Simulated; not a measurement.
# BP (F-43m): Ge_B, q = +1

One charge state (+1) of a substitutional impurity in BP (F-43m), run in a cell of 54 host atoms with 1 B taken out and 1 Ge put in.

Calculated with an electronic-structure code; plane-wave PAW DFT, r2SCAN; relaxation and single points of a defect supercell at fixed charge in a uniform background.

**1. Set-up**

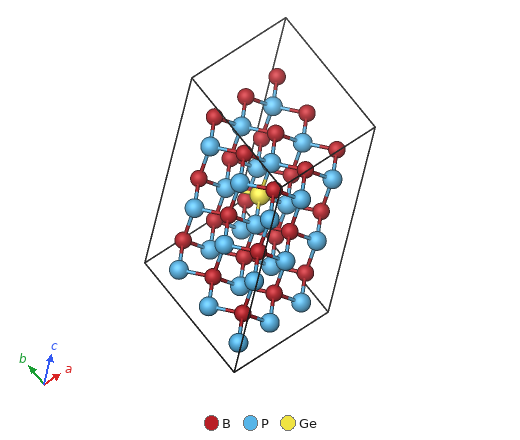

The cell as given, from a free direction (boron red, phosphorus blue, germanium yellow).

The cell holds 54 atoms: 26 B, 27 P and 1 Ge. Its edges and angles: a = 9.623 Å, b = 9.623 Å, c = 9.623 Å, α = 60.0°, β = 60.0°, γ = 60.0°. It derives from BP (space group F-43m). Nearest the centre at fractional (0.667, 0.333, 0.667): Ge47 at 0.00 Å, P22 at 1.96 Å, P40 at 1.96 Å, P24 at 1.96 Å, P28 at 1.96 Å, B41 at 3.21 Å, B35 at 3.21 Å, B29 at 3.21 Å. The cell carries charge +1.

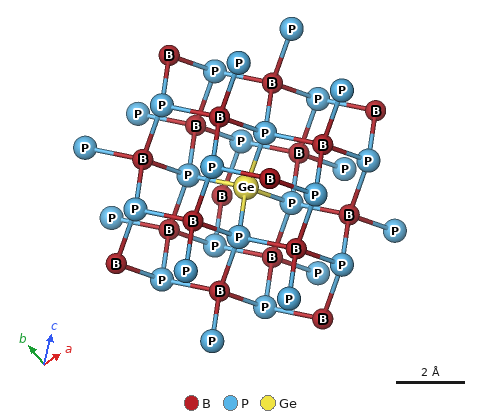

The atoms within 5 Å of the centre.

Structure file:

```xyz
54
Lattice="0.0000 6.8046 6.8046 6.8046 0.0000 6.8046 6.8046 6.8046 0.0000" Properties=species:S:1:pos:R:3 pbc="T T T"
B     0.0000    0.0000    0.0000
P     3.4023    3.4023    3.4023
B     2.2682    2.2682    0.0000
P     5.6705    5.6705    3.4023
B     4.5364    4.5364    0.0000
P     7.9386    7.9386    3.4023
B     2.2682    0.0000    2.2682
P     5.6705    3.4023    5.6705
B     4.5364    2.2682    2.2682
P     7.9386    5.6705    5.6705
B     6.8046    4.5364    2.2682
P    10.2068    7.9386    5.6705
B     4.5364    0.0000    4.5364
P     7.9386    3.4023    7.9386
B     6.8046    2.2682    4.5364
P    10.2068    5.6705    7.9386
B     9.0727    4.5364    4.5364
P    12.4750    7.9386    7.9386
B     0.0000    2.2682    2.2682
P     3.4023    5.6705    5.6705
B     2.2682    4.5364    2.2682
P     5.6705    7.9386    5.6705
B     4.5364    6.8046    2.2682
P     7.9386   10.2068    5.6705
B     2.2682    2.2682    4.5364
P     5.6705    5.6705    7.9386
B     4.5364    4.5364    4.5364
P     7.9386    7.9386    7.9386
B     6.8046    6.8046    4.5364
P    10.2068   10.2068    7.9386
B     4.5364    2.2682    6.8046
P     7.9386    5.6705   10.2068
B     6.8046    4.5364    6.8046
P    10.2068    7.9386   10.2068
B     9.0727    6.8046    6.8046
P    12.4750   10.2068   10.2068
B     0.0000    4.5364    4.5364
P     3.4023    7.9386    7.9386
B     2.2682    6.8046    4.5364
P     5.6705   10.2068    7.9386
B     4.5364    9.0727    4.5364
P     7.9386   12.4750    7.9386
B     2.2682    4.5364    6.8046
P     5.6705    7.9386   10.2068
B     4.5364    6.8046    6.8046
P     7.9386   10.2068   10.2068
Ge    6.8046    9.0727    6.8046
P    10.2068   12.4750   10.2068
B     4.5364    4.5364    9.0727
P     7.9386    7.9386   12.4750
B     6.8046    6.8046    9.0727
P    10.2068   10.2068   12.4750
B     9.0727    9.0727    9.0727
P    12.4750   12.4750   12.4750
```

Screening for the image-charge correction: ε∞ = 9.31, ε0 = 9.42, computed on the host (DFPT, PBEsol, on the r2SCAN cell), and a cell off the functional's own equilibrium shifts the ionic part.

The cell's shortest repeat is 9.6 Å.

**2. Geometry, r2SCAN**

Random displacements of about 0.05 Å break the site symmetry at the start, so that the relaxation can reach a distorted minimum if there is one. Forces are taken on a 2×2×2 shifted mesh. The cell holds 1 electron fewer than the neutral one, with a uniform background that keeps it neutral on the whole.

File qp1.relax/input.yaml:

```yaml
crystal:
  lattice:
    - [0.0, 2.26818541, 2.26818541]
    - [2.26818541, 0.0, 2.26818541]
    - [2.26818541, 2.26818541, 0.0]
  atoms:
    - { symbol: B, position: [0.0, 0.0, 0.0] }
    - { symbol: P, position: [0.75, 0.75, 0.75] }
  supercell: [3, 3, 3]
  defects: [{ substitution: { at: 46, symbol: Ge } }]
total_charge: 1
basis:
  ecutwfc: 500
  xc_grid: 2
hamiltonian:
  xc: r2scan
  pseudopotentials: { kind: paw, paw: { folder: soft_1 } }
kpoints:
  mp_grid: { grid: [2, 2, 2], shift: [0.5, 0.5, 0.5] }
scf:
  occupations: { method: fixed }
  max_iter: 60
output:
  forces: true
  charged_corrections: { epsilon: 9.31, static_epsilon: 9.42 }
relax:
  f_tol: 0.02
  max_steps: 80
  random_displacement: { amplitude: 0.05, seed: 5642 }
checkpoint:
  write: "../qp1.relax.run"
  compress: false
  write_wavefunctions: true
  write_every: 100000
```

Started as:

```
$ dft run input.yaml --threads 4 --pin off --max-ram 7536MiB --backend cpu --events-out ev --progress --plain --runs-dir out
```

Numbers of over 12 decimals in the logs are rounded to 6 here.

The log of the run:

```text
[... repeated set-up lines and file paths are left out, and long positions are rounded to six places ...]
Engine: dft, aarch64-unknown-linux-gnu
Pseudopotentials: kind: paw
Pseudopotential: B, paw, valence charge 3, recommended cutoff 500 eV (meta_gga), soft_1/B.paw
Pseudopotential: P, paw, valence charge 5, recommended cutoff 500 eV (meta_gga), soft_1/P.paw
Pseudopotential: Ge, paw, valence charge 14, recommended cutoff 500 eV (meta_gga), soft_1/Ge.paw
Functional definition: r2SCAN
  parameter k0 = 0.174
  parameter k1 = 0.065
  parameter a1 = 4.9479
  exchange = r2scan_x(k0 = k0, k1 = k1, a1 = a1)
  correlation = r2scan_c
Crystal: 54 atoms, lattice volume = 630.129 Å³
Basis set: ecut = 500 eV, 16049 PW (Γ), exchange–correlation on 144×144×144 points (8 copies of the dense FFT grid, shifted against one another)
Bands: 167, of which v1, the nominal top of the filled ones, is band 113 counted from 1 (112 counted from 0)
Symmetry: 1 space group operations
k-points: 4 of 8 (time reversal used)
Non-local potential: B, projectors of the file, l = 0: 2, l = 1: 2, l = 2: 1
Non-local potential: P, projectors of the file, l = 0: 2, l = 1: 2, l = 2: 1
Non-local potential: Ge, projectors of the file, l = 0: 2, l = 1: 2, l = 2: 3, l = 3: 1
PAW form: soft (Blöchl's): semilocal exchange-correlation on the pseudo side does not see the compensation charge
PAW frozen core: B, regenerated for the run's functional (the file was generated under x = pbe(κ = 0.804, μ = 0.219515), c = pbe(β = 0.066725))
PAW frozen core: P, regenerated for the run's functional (the file was generated under x = pbe(κ = 0.804, μ = 0.219515), c = pbe(β = 0.066725))
PAW frozen core: Ge, regenerated for the run's functional (the file was generated under x = pbe(κ = 0.804, μ = 0.219515), c = pbe(β = 0.066725))
PAW one-centre angular grid: B, 302 points (default); XC on 223 of its mesh's 2233 points in the sphere
PAW one-centre angular grid: P, 302 points (default); XC on 160 Gauss nodes
PAW one-centre angular grid: Ge, 590 points (default); XC on 160 Gauss nodes
Initial density: superposition of atomic densities (chi_scale 0.1, normalization cell, long waves kept (reshape's long-wave potential 0.04 eV rms))
Initial wavefunctions: pseudopotential atomic-orbital guess
Functional: x = r2scan, c = r2scan; τ floored in thin density (d = 2e-4 eV/Å³)
SCF iter   1: F=—  HF=-28910.288771 eV  |F-HF|=—  |Δ(HF+E_count)|=         —  Δρ=8.67e-2  dr2=5.06e1  dr2_τ=5.60e0  ethr=3.10e-3  ⟨swp⟩=6.0  Hψ=2447  notcnv=0  defer=202
preconditioner: auto → Resta (q_TF=auto, 2.300 Å⁻¹)  ε∞=4.4  [insulator: Δε(μ)=2.079 eV  Ē_g=11.725 eV  n_scr=136 (ndim 8)  ℏωp=21.7 eV  f_vac=0.000  ε∞_Penn≈4.4]
SCF iter   2: F=—  HF=-28900.914763 eV  |F-HF|=—  |Δ(HF+E_count)|=    9.37e0  Δρ=4.35e-2  dr2=1.13e1  dr2_τ=2.44e-1  ethr=3.10e-3  ⟨swp⟩=2.8  Hψ=1172  notcnv=0  defer=206
SCF iter   3: F=—  HF=-28899.841226 eV  |F-HF|=—  |Δ(HF+E_count)|=    1.07e0  Δρ=8.48e-3  dr2=5.04e-1  dr2_τ=1.85e-2  ethr=3.10e-3  ⟨swp⟩=3.0  Hψ=941  notcnv=0  defer=195
SCF iter   4: F=—  HF=-28899.854825 eV  |F-HF|=—  |Δ(HF+E_count)|=   1.36e-2  Δρ=1.65e-3  dr2=1.07e-2  dr2_τ=6.63e-4  ethr=2.23e-4  ⟨swp⟩=3.0  Hψ=951  notcnv=0  defer=208
SCF iter   5: F=—  HF=-28899.858838 eV  |F-HF|=—  |Δ(HF+E_count)|=   4.01e-3  Δρ=6.29e-4  dr2=1.93e-3  dr2_τ=6.78e-5  ethr=4.73e-6  ⟨swp⟩=3.0  Hψ=1043  notcnv=0  defer=208
SCF iter   6: F=—  HF=-28899.856834 eV  |F-HF|=—  |Δ(HF+E_count)|=   2.00e-3  Δρ=1.32e-4  dr2=7.57e-5  dr2_τ=3.74e-6  ethr=8.53e-7  ⟨swp⟩=2.2  Hψ=1129  notcnv=0  defer=208
SCF iter   7: F=-28899.856843 eV  HF=-28899.856842 eV  |F-HF|=4.53e-7  |Δ(HF+E_count)|=   8.26e-6  Δρ=2.44e-5  dr2=2.22e-6  dr2_τ=2.09e-7  ethr=4.42e-9  ⟨swp⟩=6.0  Hψ=2540  notcnv=0
SCF 1 converged in 7 iterations: F = -28899.856843 eV  dr2 = 2.22e-6
  greatest PAW one-centre occupation: 0.998 electrons in one spin orbital (limit 2), on the Ge atom at site 46 (counted from 0), in its partial waves of l = 2
relax step   1: F+E_penalty+E_count = -28899.85684261 eV  Δ(F+E_penalty+E_count) = +0.000e0 eV  max|allowed force component| = 5.994e0 eV/Å  Δτ_max = 0.0000 Å  (7 SCF iters, dr2 threshold 1.00e-5 eV, accepted)
[... the SCF cycles and remarks between the steps are left out from here to the last step ...]
relax step   2: F+E_penalty+E_count = -28903.87680337 eV  Δ(F+E_penalty+E_count) = -4.020e0 eV  max|allowed force component| = 1.177e0 eV/Å  Δτ_max = 0.1949 Å  (6 SCF iters, dr2 threshold 1.00e-4 eV, accepted)
relax step   3: F+E_penalty+E_count = -28904.42624426 eV  Δ(F+E_penalty+E_count) = -5.494e-1 eV  max|allowed force component| = 7.415e-2 eV/Å  Δτ_max = 0.0622 Å  (5 SCF iters, dr2 threshold 8.66e-5 eV, accepted)
SCF iter   1: F=—  HF=-28904.428213 eV  |F-HF|=—  |Δ(HF+E_count)|=         —  Δρ=4.50e-4  dr2=1.09e-3  dr2_τ=4.94e-4  ethr=7.01e-6  ⟨swp⟩=6.0  Hψ=1334  notcnv=0  defer=207
SCF iter   2: F=—  HF=-28904.428455 eV  |F-HF|=—  |Δ(HF+E_count)|=   2.43e-4  Δρ=2.46e-4  dr2=2.52e-4  dr2_τ=1.80e-6  ethr=4.81e-7  ⟨swp⟩=2.2  Hψ=963  notcnv=0  defer=207
SCF iter   3: F=—  HF=-28904.428447 eV  |F-HF|=—  |Δ(HF+E_count)|=   8.95e-6  Δρ=3.64e-5  dr2=5.60e-6  dr2_τ=2.54e-7  ethr=1.12e-7  ⟨swp⟩=2.0  Hψ=933  notcnv=0  defer=207
SCF iter   4: F=—  HF=-28904.428247 eV  |F-HF|=—  |Δ(HF+E_count)|=   2.00e-4  Δρ=6.81e-6  dr2=2.35e-7  dr2_τ=1.36e-8  ethr=2.48e-9  ⟨swp⟩=2.2  Hψ=892  notcnv=0  defer=207
SCF iter   5: F=-28904.428247 eV  HF=-28904.428247 eV  |F-HF|=4.13e-9  |Δ(HF+E_count)|=   1.33e-7  Δρ=1.62e-6  dr2=1.33e-8  dr2_τ=7.39e-10  ethr=4.42e-11  ⟨swp⟩=5.0  Hψ=2148  notcnv=0
SCF 4 converged in 5 iterations: F = -28904.428247 eV  dr2 = 1.33e-8
relax step   4: F+E_penalty+E_count = -28904.42824705 eV  Δ(F+E_penalty+E_count) = -2.003e-3 eV  max|allowed force component| = 1.492e-2 eV/Å  Δτ_max = 0.0078 Å  (5 SCF iters, accepted)
NSCF: frozen V_eff on 4 k-points
the band table was solved once a step of the walk had ended and its energy, with any forces and stress, was formed, with the checks that follow a solve (3993 applications of the Hamiltonian). They found nothing against the state; [...]
iter 1 solved again at ethr=5.91e-12 eV; its pass at ethr=3.10e-3 eV (dr2=1.34e-8 eV) is discarded
SCF iter   1: F=—  HF=-28904.428247 eV  |F-HF|=—  |Δ(HF+E_count)|=         —  Δρ=1.62e-6  dr2=1.34e-8  dr2_τ=7.40e-10  ethr=5.91e-12  ⟨swp⟩=1.0  Hψ=1868  notcnv=0
SCF iter   2: F=-28904.428247 eV  HF=-28904.428247 eV  |F-HF|=3.14e-9  |Δ(HF+E_count)|=   4.49e-9  Δρ=9.77e-7  dr2=4.47e-9  dr2_τ=9.75e-11  ethr=5.91e-12  ⟨swp⟩=3.0  Hψ=1588  notcnv=0
SCF 5 converged in 2 iterations: F = -28904.428247 eV  dr2 = 4.47e-9
NSCF: frozen V_eff on 4 k-points
the band table was solved once a step of the walk had ended and its energy, with any forces and stress, was formed, with the checks that follow a solve (2496 applications of the Hamiltonian). They found nothing against the state; [...]
SCF converged after 2 iterations
Free energy (F): -28904.428247 eV
Harris-Foulkes:  -28904.428247 eV  (|F-HF|=3.14e-9)
Internal energy: -28904.428247 eV  (E = F + TS)
E sigma→0 (E₀):  -28904.428247 eV
Fermi energy:    9.273808 eV
--- Per-component energies (eV) ---
  E_band       = 400.598110
  E_kinetic    = 3308.781432
  E_local      = -4314.332528  (includes V_loc(G=0)·N_el)
  E_nonlocal   = 1261.074038
  E_hartree    = 1777.835577
  E_xc         = -2772.980992
  E_vxc        = -2966.988709  (∫ρ·V_xc dr)
  E_paw        = -19379.807080  (= ΣΔE_a)
  E_vpaw       = -578.291305  (= ΣTr[D̂ρ^β])
  E_aug_tail   = 0.000003  (compensation charges beyond the density's cutoff)
  E_vtau       = 134.684171  (kinetic-family band-sum trace: ∫τ·v_τ [+ j·A + Jᵃ·Aᵃ] dr)
  E_ewald      = -8780.980697
  E_core_change = -4.017999  (= ΣΔE_core)
  E_smearing   = -0.000000  (= −TS)
  E_closure    = 0.000000  (closes the sum)
  E_deformation_potential = 16.538383  (in the stress; not in F)
  Σ components = -28904.428247   (vs F -28904.428247, Δ=0.00e0)
--- Forces (eV/Å), atoms counted from 1 ---
  atom   1  B     -0.00040679    -0.00119609    -0.00128351
  atom   2  P      0.00159997     0.00158364     0.00330034
  [... 19 atoms left out ...]
  atom  22  P     -0.00172971     0.00031127     0.00037272
  [... 1 atom left out ...]
  atom  24  P      0.00505590     0.00683686    -0.00600144
  atom  25  B     -0.00156320     0.00227447     0.00233425
  [... 2 atoms left out ...]
  atom  28  P      0.01057772    -0.00699074     0.01488225
  atom  29  B      0.00212169    -0.00505000    -0.00037842
  [... 5 atoms left out ...]
  atom  35  B      0.00172456     0.00273002     0.00246874
  [... 4 atoms left out ...]
  atom  40  P      0.00143179    -0.00080631    -0.00251241
  atom  41  B     -0.00489478     0.00232259    -0.00221476
  [... 3 atoms left out ...]
  atom  45  B     -0.00306360    -0.00393371     0.00303963
  [... 1 atom left out ...]
  atom  47  Ge     0.00157310     0.00803150    -0.00170638
  [... 7 atoms left out ...]
  max |Σ_I F_I| component: 2.85e-3 eV/Å
--- Charged-cell corrections in eV (Makov–Payne, q = +1.000 e, ε = 9.420) ---
  F (periodic)     = -28904.428247  (uncorrected; the corrections below are reported, never added to it)
  E_corr1          = +0.257494  (monopole, q²α_M/2εL)
  F Makov-Payne    = -28904.170753  (F + E_corr1; no measured alignment; for a localised charge, not one spread in a band: unchecked)
  no potential alignment in this run, which stands beside a crystal: run the host's input off dft write-host-input, and read the two finished runs by dft place-levels (neither reads a slab, a wire or a sheet, whose cell leaves a vacuum)
--- Band table (eV) ---
  k-point 0: bands = ["-15.9480", "-15.9463", "-15.9461", "-15.8805", [... 159 left out ...] "15.4985", "15.9310", "15.9619", "15.9622"]
  k-point 1: bands = ["-15.9480", "-15.9463", "-15.9461", "-15.8805", [... 159 left out ...] "15.7899", "15.9493", "15.9619", "16.0362"]
  [... further k-points left out ...]
--- Relaxed structure (4 steps of the walk, 4 accepted, 0 SCFs on fresh bases) ---
  F+E_penalty+E_count = -28904.42824705 eV   max|allowed force component| = 1.492e-2 eV/Å
  atoms:
    - { symbol: B, position: [0.000471, -0.000181, 0.001005] }
    - { symbol: P, position: [0.249865, 0.250308, 0.250422] }
    [... 19 atoms left out ...]
    - { symbol: P, position: [0.573845, 0.240539, 0.574424] }
    [... 1 atom left out ...]
    - { symbol: P, position: [0.574126, 0.240854, 0.945412] }
    - { symbol: B, position: [0.329060, 0.334019, 0.004034] }
    [... 2 atoms left out ...]
    - { symbol: P, position: [0.574113, 0.611547, 0.574674] }
    - { symbol: B, position: [0.329018, 0.333957, 0.667869] }
    [... 5 atoms left out ...]
    - { symbol: B, position: [0.329065, 0.670147, 0.667862] }
    [... 4 atoms left out ...]
    - { symbol: P, position: [0.944997, 0.240801, 0.574632] }
    - { symbol: B, position: [0.667287, -0.004289, 0.667858] }
    [... 3 atoms left out ...]
    - { symbol: B, position: [0.667288, 0.333973, 0.329592] }
    [... 1 atom left out ...]
    - { symbol: Ge, position: [0.666705, 0.333324, 0.667124] }
    [... 7 atoms left out ...]
```

Elapsed: 2.1 min, on 4 threads of Arm Neoverse V1, shared host; peak memory 3.1 GiB; 8.3 min of CPU time.

Step by step:

```
step  energy less that of the first step (eV)  largest force component (eV/Å)
   1                                   0.0000                          5.9937
   2                                  -4.0200                          1.1774
   3                                  -4.5694                          0.0742
   4                                  -4.5714                          0.0149
```

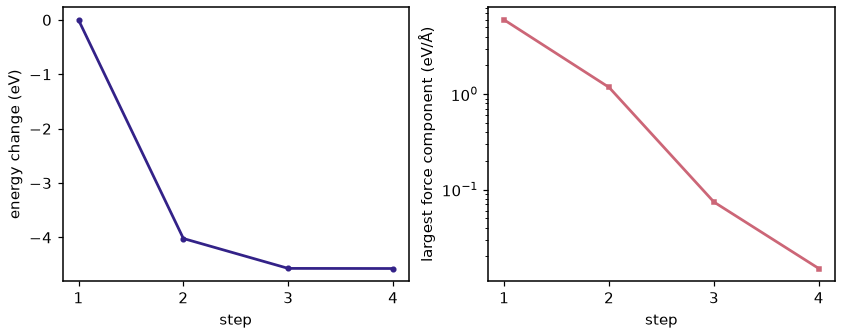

Energy and largest force along the relaxation.

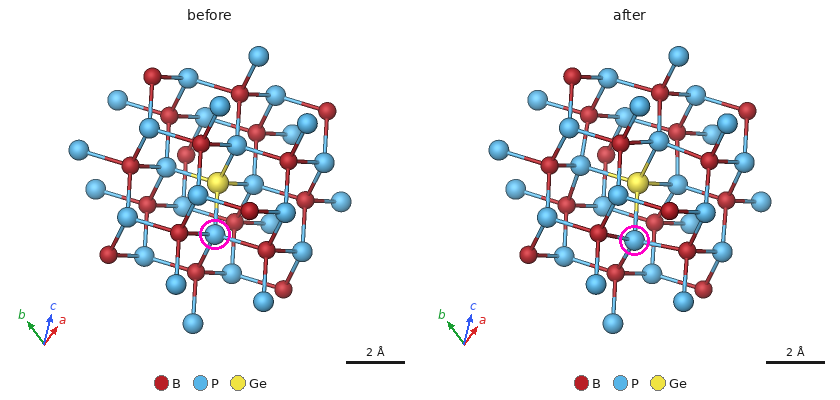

Before and after: the atoms that start within 5 Å of the centre. P22, which moves most, is ringed if it is among them.

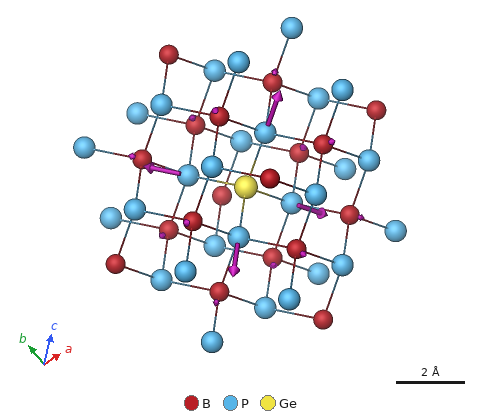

Displacements in the relaxation from the typed sites near the centre, exaggerated, the mean shift taken out; the longest in the cell stands for 0.23 Å.

The atoms that moved most (Å, from the sites as typed, ahead of the random displacement, the mean shift of all atoms taken out):

```
atom      dx      dy      dz  length
 P22  -0.130  -0.130  -0.131   0.226
 P40  -0.127   0.128   0.129   0.222
 P24   0.128   0.128  -0.127   0.221
 P28   0.128  -0.127   0.128   0.221
 B43   0.027   0.027   0.009   0.039
 B11   0.009   0.027   0.027   0.039
 B53   0.027   0.009   0.027   0.039
 B29   0.007  -0.026  -0.027   0.038
```

The largest force component ends at 0.0149 eV/Å, within the tolerance of 0.02 eV/Å. The energy fell by 4.57 eV, counted from the randomly displaced start.

Neighbours of Ge47 at the end:

```
atom  distance (Å)
 P28         2.186
 P24         2.187
 P40         2.187
 P22         2.187
 B45         3.242
 B41         3.243
 B29         3.243
  B9         3.244
  B5         3.244
 B51         3.245
 B37         3.245
 B35         3.245
 B25         3.246
 B11         3.248
 B53         3.248
 B43         3.249
```

(Continued in part 2 of 2.)

[Logs are printed without paths, hosts, clocks, repeated set-up lines and the standing remarks that a program may print on its own settings, such as how far it seeks lower states.]

[Hosts, paths, dates, database ids (printed as entryN), source tags and the programs' standing remarks are cut or masked in the printed files.]

[A defect's name tells the site on which it was built; relaxed atoms can leave that site.]

[For some hosts the program warned that the k-mesh of the response run may be too coarse for force constants and the static dielectric constant; such warnings are not shown here.]
